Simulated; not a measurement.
**RuCl (sextet): B2PLYP, RPA-PBE over vertical spin and charge gaps, def2-SVP**

Aim: run RuCl (sextet) with these functionals over vertical spin and charge gaps, and hold them against the top wave-function level at the same points.

The runs use an electronic-structure code, Gaussian basis; def2-SVP, all electrons in the functionals, frozen cores in the correlation of double hybrids and RPA.

The runs, in order: B2PLYP, RPA-PBE, at charge 0, sextet; charge 0, quartet; charge 0, octet; charge 1, quintet; charge 1, septet.

14 further runs of the same task are left out: 4 that didn't finish, 10 set aside as unsound or not needed. Runs told in other sessions of the task aren't counted.

## Step 1: What is computed

The geometry is a PBE0/def2-TZVP stationary point (not a proven minimum). No spin-orbit coupling is included. Elements past krypton take def2 core potentials.

2 atoms, charge 0, spin multiplicity 6.

Atoms are counted from 1 here; the program's logs count them from 0.

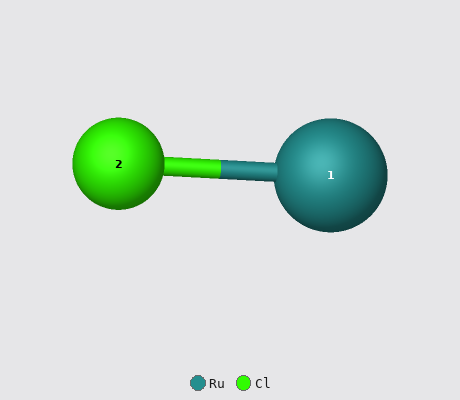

The geometry (ruthenium teal, chlorine green); atoms are numbered from 1 in the order of the file.

No dispersion term is added.

The geometry shown and the zero of energy belong to the point charge 0, sextet. The yardstick, UCCSD(T), and other wave-function levels (R restricted, U unrestricted, valence and pair active spaces) come from earlier runs.

## Step 2: B2PLYP, charge 0, sextet

in.yaml reads:

```yaml
crystal:
  periodic: [false, false, false]
  atoms:
    - {symbol: Ru, position_ang: [0.000000, 0.000000, 0.000000]}
    - {symbol: Cl, position_ang: [0.000000, 0.000000, 2.280400]}
basis:
  gaussian: {orbitals: def2-SVP}
magnetization: {spin_polarized: true, initial_magnetization: 5}
hamiltonian: {xc: {name: B2PLYP}}
correlation: {electrons: outside_noble_gas}
```

Launch:

```console
$ dft run in.yaml --threads 1 --pin off --events-out ev --progress --plain --max-ram 2393MiB
```

Log:

```text
Functional definition: B2PLYP
  name "B2PLYP"
  cite "Grimme, J. Chem. Phys. 124, 034108 (2006) doi:10.1063/1.2148954"
  cite "Becke, Phys. Rev. A 38, 3098 (1988) doi:10.1103/PhysRevA.38.3098"
  cite "Lee, Yang & Parr, Phys. Rev. B 37, 785 (1988) doi:10.1103/PhysRevB.37.785"
  parameter a = 0.53
  parameter c = 0.27
  exchange = (1 - a)*b88_x + a*exact_x
  correlation = (1 - c)*lyp_c + c*(mp2_os + mp2_ss)
490 factors; integrals over basis functions are off by at most 3.6e-4 eV
mean field evaluation 1: about -15083.8714 eV, gradient 1.8e1 eV
mean field evaluation 2: about -15084.0263 eV, gradient 1.8e1 eV
mean field evaluation 4: about -15086.8630 eV, gradient 3.9e0 eV
mean field evaluation 8: about -15087.0588 eV, gradient 3.4e-1 eV
mean field evaluation 16: about -15087.0616 eV, gradient 2.7e-3 eV
mean field evaluation 32: about -15086.9512 eV, gradient 1.1e0 eV
mean field -15087.06164335 eV, -554.4392890153 hartree, gradient 3.6e-6 eV, S^2 8.754604; 6 other end points of the search recorded, 0 dependent functions left out
9 core orbitals not correlated: weight in the atoms' cores, before any rotation towards them, 0.999 or more for the frozen orbitals, at most 0.000 for the correlated occupied ones
reference -15087.06175709 eV, -554.4392931953 hartree; 10, 5 occupied and 30, 35 virtual orbitals, 490 factors
second order -8.35421923 eV of doubles, -0.00000000 eV of singles
Total energy: -15089.31739628 eV, -554.5221864067 hartree
```

It took 5.5 s on 1 thread of Arm Neoverse V2, shared host.

From the report: ⟨S²⟩ of the determinant 8.755 (pure sextet: 8.75).

## Step 3: B2PLYP, charge 0, quartet

Changes to in.yaml since step 2:

```diff
@@ -7,3 +7,3 @@
   gaussian: {orbitals: def2-SVP}
-magnetization: {spin_polarized: true, initial_magnetization: 5}
+magnetization: {spin_polarized: true, initial_magnetization: 3}
 hamiltonian: {xc: {name: B2PLYP}}
```

Launched as before.

Log:

```text
Functional definition: B2PLYP
  name "B2PLYP"
  cite "Grimme, J. Chem. Phys. 124, 034108 (2006) doi:10.1063/1.2148954"
  cite "Becke, Phys. Rev. A 38, 3098 (1988) doi:10.1103/PhysRevA.38.3098"
  cite "Lee, Yang & Parr, Phys. Rev. B 37, 785 (1988) doi:10.1103/PhysRevB.37.785"
  parameter a = 0.53
  parameter c = 0.27
  exchange = (1 - a)*b88_x + a*exact_x
  correlation = (1 - c)*lyp_c + c*(mp2_os + mp2_ss)
490 factors; integrals over basis functions are off by at most 3.6e-4 eV
mean field evaluation 1: about -15081.4900 eV, gradient 2.9e1 eV
mean field evaluation 2: about -15081.5908 eV, gradient 2.9e1 eV
mean field evaluation 4: about -15086.5585 eV, gradient 3.5e0 eV
mean field evaluation 8: about -15086.7701 eV, gradient 2.1e-1 eV
mean field evaluation 16: about -15086.7726 eV, gradient 8.2e-3 eV
mean field evaluation 32: about -15087.5107 eV, gradient 4.8e-2 eV
mean field evaluation 64: about -15087.4751 eV, gradient 5.3e-1 eV
mean field evaluation 96: about -15087.5004 eV, gradient 1.2e-1 eV
mean field evaluation 128: about -15087.3509 eV, gradient 8.1e-1 eV
mean field evaluation 160: about -15087.5022 eV, gradient 3.2e-3 eV
mean field -15087.51525128 eV, -554.4559587993 hartree, gradient 2.1e-6 eV, S^2 3.761757; 11 other end points of the search recorded, 0 dependent functions left out
9 core orbitals not correlated: weight in the atoms' cores, before any rotation towards them, 1.000 or more for the frozen orbitals, at most 0.000 for the correlated occupied ones
reference -15087.51536716 eV, -554.4559630580 hartree; 9, 6 occupied and 31, 34 virtual orbitals, 490 factors
second order -8.88727517 eV of doubles, -0.00000000 eV of singles
Total energy: -15089.91493146 eV, -554.5441454193 hartree
```

It took 29 s on 1 thread of Arm Neoverse V2, shared host.

From the report: ⟨S²⟩ of the determinant 3.762 (pure quartet: 3.75).

From charge 0, sextet: -13.8 kcal/mol.

## Step 4: B2PLYP, charge 0, octet

Changes to in.yaml since step 3:

```diff
@@ -7,3 +7,3 @@
   gaussian: {orbitals: def2-SVP}
-magnetization: {spin_polarized: true, initial_magnetization: 3}
+magnetization: {spin_polarized: true, initial_magnetization: 7}
 hamiltonian: {xc: {name: B2PLYP}}
```

The command is unchanged.

Log:

```text
Functional definition: B2PLYP
  name "B2PLYP"
  cite "Grimme, J. Chem. Phys. 124, 034108 (2006) doi:10.1063/1.2148954"
  cite "Becke, Phys. Rev. A 38, 3098 (1988) doi:10.1103/PhysRevA.38.3098"
  cite "Lee, Yang & Parr, Phys. Rev. B 37, 785 (1988) doi:10.1103/PhysRevB.37.785"
  parameter a = 0.53
  parameter c = 0.27
  exchange = (1 - a)*b88_x + a*exact_x
  correlation = (1 - c)*lyp_c + c*(mp2_os + mp2_ss)
490 factors; integrals over basis functions are off by at most 3.6e-4 eV
mean field evaluation 1: about -15080.1945 eV, gradient 8.5e0 eV
mean field evaluation 2: about -15080.6444 eV, gradient 8.5e0 eV
mean field evaluation 4: about -15081.8561 eV, gradient 3.1e0 eV
mean field evaluation 8: about -15082.0055 eV, gradient 5.2e-1 eV
mean field evaluation 16: about -15082.0132 eV, gradient 2.5e-3 eV
mean field evaluation 32: about -15082.0110 eV, gradient 3.2e-1 eV
mean field -15082.01317279 eV, -554.2537611442 hartree, gradient 1.6e-6 eV, S^2 15.757881; 4 other end points of the search recorded, 0 dependent functions left out
9 core orbitals not correlated: weight in the atoms' cores, before any rotation towards them, 0.999 or more for the frozen orbitals, at most 0.000 for the correlated occupied ones
reference -15082.01328750 eV, -554.2537653597 hartree; 11, 4 occupied and 29, 36 virtual orbitals, 490 factors
second order -8.47881464 eV of doubles, -0.00000000 eV of singles
Total energy: -15084.30256745 eV, -554.3378948462 hartree
```

Wall time 3.9 s (1 thread of Arm Neoverse V2, shared host).

From the report: ⟨S²⟩ of the determinant 15.758 (pure octet: 15.75).

From charge 0, sextet: +115.6 kcal/mol.

## Step 5: B2PLYP, charge 1, quintet

Changes to in.yaml since step 4:

```diff
@@ -7,3 +7,4 @@
   gaussian: {orbitals: def2-SVP}
-magnetization: {spin_polarized: true, initial_magnetization: 7}
+total_charge: 1
+magnetization: {spin_polarized: true, initial_magnetization: 4}
 hamiltonian: {xc: {name: B2PLYP}}
```

Same command.

Log:

```text
Functional definition: B2PLYP
  name "B2PLYP"
  cite "Grimme, J. Chem. Phys. 124, 034108 (2006) doi:10.1063/1.2148954"
  cite "Becke, Phys. Rev. A 38, 3098 (1988) doi:10.1103/PhysRevA.38.3098"
  cite "Lee, Yang & Parr, Phys. Rev. B 37, 785 (1988) doi:10.1103/PhysRevB.37.785"
  parameter a = 0.53
  parameter c = 0.27
  exchange = (1 - a)*b88_x + a*exact_x
  correlation = (1 - c)*lyp_c + c*(mp2_os + mp2_ss)
490 factors; integrals over basis functions are off by at most 3.6e-4 eV
mean field evaluation 1: about -15073.8897 eV, gradient 3.1e1 eV
mean field evaluation 2: about -15074.0149 eV, gradient 3.1e1 eV
mean field evaluation 4: about -15079.4652 eV, gradient 3.7e0 eV
mean field evaluation 8: about -15079.6431 eV, gradient 7.6e-1 eV
mean field evaluation 16: about -15079.6612 eV, gradient 7.4e-3 eV
mean field evaluation 32: about -15079.5312 eV, gradient 9.5e-1 eV
mean field -15079.66124812 eV, -554.1673295069 hartree, gradient 4.1e-6 eV, S^2 6.010044; 6 other end points of the search recorded, 0 dependent functions left out
9 core orbitals not correlated: weight in the atoms' cores, before any rotation towards them, 1.000 or more for the frozen orbitals, at most 0.000 for the correlated occupied ones
reference -15079.66137307 eV, -554.1673340986 hartree; 9, 5 occupied and 31, 35 virtual orbitals, 490 factors
second order -8.74443661 eV of doubles, -0.00000000 eV of singles
Total energy: -15082.02237095 eV, -554.2540991705 hartree
```

It took 4.8 s on 1 thread of Arm Neoverse V2, shared host.

From the report: ⟨S²⟩ of the determinant 6.010 (pure quintet: 6.00).

From charge 0, sextet: +168.2 kcal/mol.

## Step 6: B2PLYP, charge 1, septet

Changes to in.yaml since step 5:

```diff
@@ -8,3 +8,3 @@
 total_charge: 1
-magnetization: {spin_polarized: true, initial_magnetization: 4}
+magnetization: {spin_polarized: true, initial_magnetization: 6}
 hamiltonian: {xc: {name: B2PLYP}}
```

The command is unchanged.

Log:

```text
Functional definition: B2PLYP
  name "B2PLYP"
  cite "Grimme, J. Chem. Phys. 124, 034108 (2006) doi:10.1063/1.2148954"
  cite "Becke, Phys. Rev. A 38, 3098 (1988) doi:10.1103/PhysRevA.38.3098"
  cite "Lee, Yang & Parr, Phys. Rev. B 37, 785 (1988) doi:10.1103/PhysRevB.37.785"
  parameter a = 0.53
  parameter c = 0.27
  exchange = (1 - a)*b88_x + a*exact_x
  correlation = (1 - c)*lyp_c + c*(mp2_os + mp2_ss)
490 factors; integrals over basis functions are off by at most 3.6e-4 eV
mean field evaluation 1: about -15073.5823 eV, gradient 2.1e1 eV
mean field evaluation 2: about -15073.7463 eV, gradient 2.1e1 eV
mean field evaluation 4: about -15076.9732 eV, gradient 3.8e0 eV
mean field evaluation 8: about -15077.1419 eV, gradient 3.6e-1 eV
mean field evaluation 16: about -15077.1438 eV, gradient 7.4e-4 eV
mean field evaluation 32: about -15077.0939 eV, gradient 6.9e-1 eV
mean field evaluation 64: about -15077.1376 eV, gradient 4.6e-1 eV
mean field -15077.14381846 eV, -554.0748156732 hartree, gradient 1.2e-6 eV, S^2 12.012545; 6 other end points of the search recorded, 0 dependent functions left out
9 core orbitals not correlated: weight in the atoms' cores, before any rotation towards them, 0.999 or more for the frozen orbitals, at most 0.000 for the correlated occupied ones
reference -15077.14393661 eV, -554.0748200153 hartree; 10, 4 occupied and 30, 36 virtual orbitals, 490 factors
second order -8.93230430 eV of doubles, -0.00000000 eV of singles
Total energy: -15079.55565877 eV, -554.1634491700 hartree
```

Wall time 7.5 s (1 thread of Arm Neoverse V2, shared host).

From the report: ⟨S²⟩ of the determinant 12.013 (pure septet: 12.00).

From charge 0, sextet: +225.1 kcal/mol.

[end of part 1 of 2]
